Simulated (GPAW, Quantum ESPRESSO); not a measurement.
Consider MoP (P-6m2).

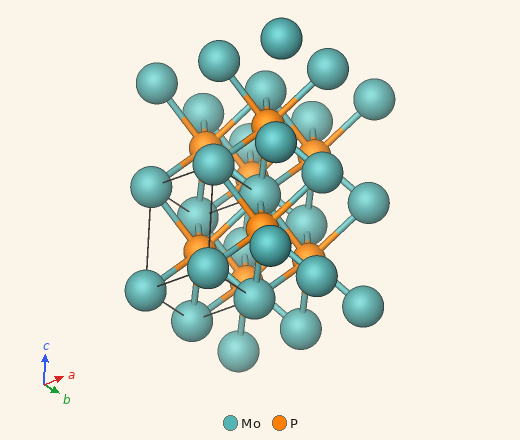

The structure (molybdenum teal, phosphorus orange). Bonds to atoms that aren't drawn are left out. 2×2×2 cells are drawn. Some periodic images of atoms are drawn too.

```cif
data_structure
_symmetry_space_group_name_H-M 'P 1'
_symmetry_Int_Tables_number 1
_cell_length_a 3.2230
_cell_length_b 3.2230
_cell_length_c 3.1910
_cell_angle_alpha 90.000
_cell_angle_beta 90.000
_cell_angle_gamma 120.000
_cell_volume 28.71
loop_
_atom_site_label
_atom_site_type_symbol
_atom_site_fract_x
_atom_site_fract_y
_atom_site_fract_z
_atom_site_occupancy
Mo1 Mo 0.00000 0.00000 0.00000 1
P2 P 0.33333 0.66667 0.50000 1
```

Absorber: atom 1, with 6 P at 2.45 Å (trigonal prismatic, site symmetry -6m2). Method: GPAW, PBE, excited-electron core hole (neutral cell), 12-atom cell with 5.6 Å between holes, 7×7×5 k points, dipole transitions, Gaussian full width 1.78 eV up to 4 eV, rising linearly to 3.5 eV at 25 eV.

Q: Predict the near-edge structure at the Mo L₃ edge.

Main maxima up to 30 eV above the zero (height): 1.0 eV (3.34), 10.4 eV (0.81) and 21.4 eV (0.57). At an L edge the dipole rule selects empty d (and weakly s) states on the absorber, and the strong line at the onset measures the empty part of its d band. 

The Mo L₃ spectrum (energy from the lowest empty level; intensity scaled to a mean of 1 over the first 20 eV; polarised curves are means over the symmetry-equivalent atoms):

```csv
E (eV),isotropic,ε ⊥ c,ε ∥ c
-2.0,0.01,0.01,0.01
-0.5,0.82,0.78,0.90
1.0,3.34,3.23,3.55
2.5,2.32,2.24,2.47
4.0,1.39,1.34,1.49
5.5,0.80,0.77,0.87
7.0,0.59,0.62,0.52
8.5,0.72,0.77,0.61
10.0,0.80,0.80,0.81
11.5,0.74,0.71,0.80
13.0,0.53,0.53,0.54
14.5,0.55,0.57,0.53
16.0,0.52,0.52,0.51
17.5,0.39,0.39,0.41
19.0,0.42,0.42,0.41
20.5,0.53,0.55,0.49
22.0,0.55,0.57,0.52
23.5,0.45,0.46,0.44
25.0,0.40,0.40,0.40
26.5,0.40,0.40,0.40
28.0,0.45,0.45,0.45
29.5,0.52,0.51,0.52
31.0,0.51,0.51,0.51
```

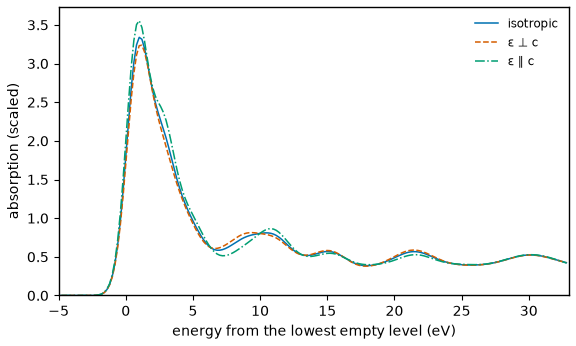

The Mo L₃ edge.

Only the L₃ part is meant: spin–orbit coupling of the core level isn't computed and the L₂ copy isn't added. The script folds with a Gaussian, whereas the core hole's own line is a Lorentzian, so the onset is too steep and the first peak too high. The holes are only 5.6 Å apart, so the shape is probably not converged with cell size; no larger cell was run here. Lifetime broadening is put in by hand, and intensities beyond about 20 eV depend on it and on the partial waves; weight that the partial waves miss at high energy is lost. The structure is a published determination, not relaxed.

Run times and hardware (GPAW, PBE, MoP, cutoff 500 eV), all on 4 MPI ranks of Arm Neoverse V2, shared host:

| run | atoms | k-mesh | spectrum's k-mesh | empty bands | core hole | wall time |
| --- | --- | --- | --- | --- | --- | --- |
| SCF | 2 | 9×9×8 | – | – | – | 9.2 s |
| core-level spectrum | 12 | 5×5×4 | 7×7×5 | 135 | XCH | 5.1 min |

[Banner, clock and machine lines of the logs are left out without a mark of their own.]

[Logs are printed without paths, hosts, clocks, repeated set-up lines and the standing remarks that a program may print on its own settings, such as how far it seeks lower states.]

[Hosts, paths, dates, database ids (printed as entryN), source tags and the programs' standing remarks are cut or masked in the printed files.]

[Lists of maxima count a maximum above −3 eV only where it reaches 4 % of the highest in the window and stands out from its surroundings by 2 % of it (1.5 % where it reaches 55 %); shoulders and weaker maxima are passed over, and of the rest the first, up to two pre-edge ones and the few strongest are named.]

[This study's Quantum ESPRESSO runs used version 7.5.]
